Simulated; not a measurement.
**SiH$_{2}$ClF$_{3}$: single-point calculation**

The run: single-point calculation of SiH$_{2}$ClF$_{3}$. Method and program: RKS PBE0-D4/def2-TZVPP.

The geometry is the product side of a reaction. The reaction was set up to form Si1–F7 and Cl2–H6 and to break Si1–Cl2 and H6–F7 (atoms counted from 1 in the order of the input); sticks are drawn by distance alone. The geometry comes from this level: PBE0-D4/def2-TZVP.

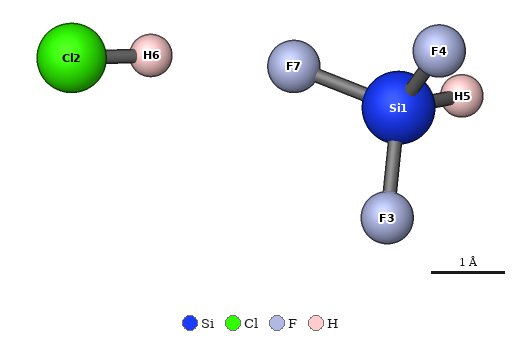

*The structure as given in the input (ball-and-stick view, seen at a tilt; atoms are numbered from 1 in the order of the input).*

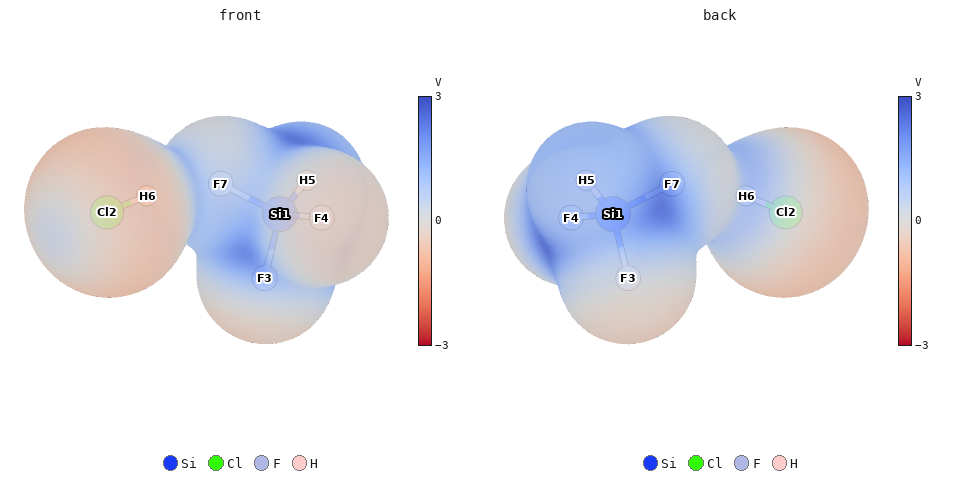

*The molecular electrostatic potential painted on the density surface at 0.002 e/bohr³, seen at a tilt and from behind; the colour scale runs from red (negative) to blue (positive).*

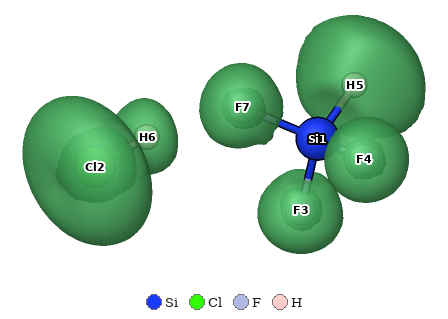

*Isosurface of the electron localisation function at 0.75 (green), seen at a tilt. Only the valence region is drawn (cores and ρ < 0.01 e/Å³ removed).*

Values along some short contacts: Si–F (1.57 Å): the ELF peaks at about 0.85 between the atoms.

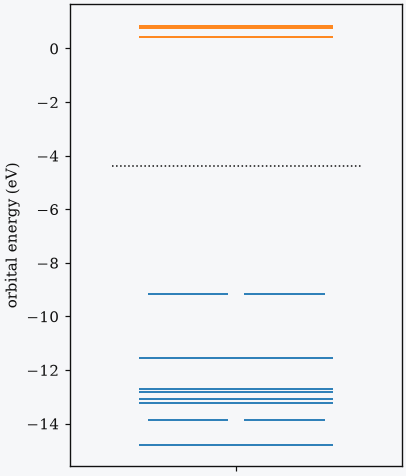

*Orbital energies near the frontier; the dotted line parts filled from empty levels, and levels within 0.02 eV of each other stand side by side.*

Highest filled −9.17 eV, lowest empty 0.41 eV, 9.58 eV apart.

These pictures come from the run below.

**Input**
```yaml
crystal:
  periodic: [false, false, false]
  atoms:
    - {symbol: Si, position_ang: [-1.163562, -0.288227, -0.032810]}
    - {symbol: Cl, position_ang: [3.398400, 0.831163, -0.089513]}
    - {symbol: F, position_ang: [-0.874573, -1.419534, -1.082667]}
    - {symbol: F, position_ang: [-1.610772, 1.008254, -0.797638]}
    - {symbol: H, position_ang: [-2.177109, -0.708568, 0.930550]}
    - {symbol: H, position_ang: [2.234086, 0.541131, 0.360112]}
    - {symbol: F, position_ang: [0.193530, 0.035780, 0.712066]}
basis:
  gaussian: {orbitals: def2-TZVPP}
hamiltonian: {xc: pbe0, dispersion: d4}
output: {orbitals: {seedname: orbitals}}
```

Command:
```bash
dft run in.yaml --threads 4 --pin off --events-out ev --progress --plain --max-ram 9574MiB
```

**What the program printed**
```
Functional definition: PBE0
  name "PBE0"
  cite "Adamo & Barone, J. Chem. Phys. 110, 6158 (1999) doi:10.1063/1.478522"
  cite "Perdew, Burke & Ernzerhof, Phys. Rev. Lett. 77, 3865 (1996) doi:10.1103/PhysRevLett.77.3865"
  parent pbe
  parameter a = 0.25
  parameter kappa = 0.804
  parameter beta = 0.06672455060314922
  exchange = (1 - a)*pbe_x(kappa = kappa, mu = beta*pi^2/3) + a*exact_x
  correlation = pbe_c(beta = beta)
1202 factors; their error is unknown
mean field evaluation 1: about -28574.9553 eV, gradient 5.0e1 eV
mean field evaluation 2: about -28571.4332 eV, gradient 7.3e1 eV
mean field evaluation 4: about -28578.2726 eV, gradient 1.0e0 eV
mean field evaluation 8: about -28578.2752 eV, gradient 2.5e-2 eV
mean field -28578.35566105 eV, -1050.2351994385 hartree, gradient 7.8e-5 eV, S^2 0.000000; 0 other end points of the search recorded, 0 dependent functions left out
reference -28578.35569003 eV, -1050.2352005035 hartree; 30, 30 occupied and 175, 175 virtual orbitals, 1202 factors
Total energy: -28578.44530260 eV, -1050.2384937045 hartree
```

**Results in brief**

- outcome: converged
- total energy: −28578.4453 eV
- mean-field energy: −28578.3557 eV
- dispersion energy: −0.0896 eV
- SCF solution under orbital rotations: stable
- HOMO: −9.17 eV
- LUMO: 0.41 eV
- hardware: 4 threads of Arm Neoverse V1, 23 GiB of memory available, shared host
- wall time: 1.9 s (CPU time 7.1 s)
- peak memory: 0.45 GiB
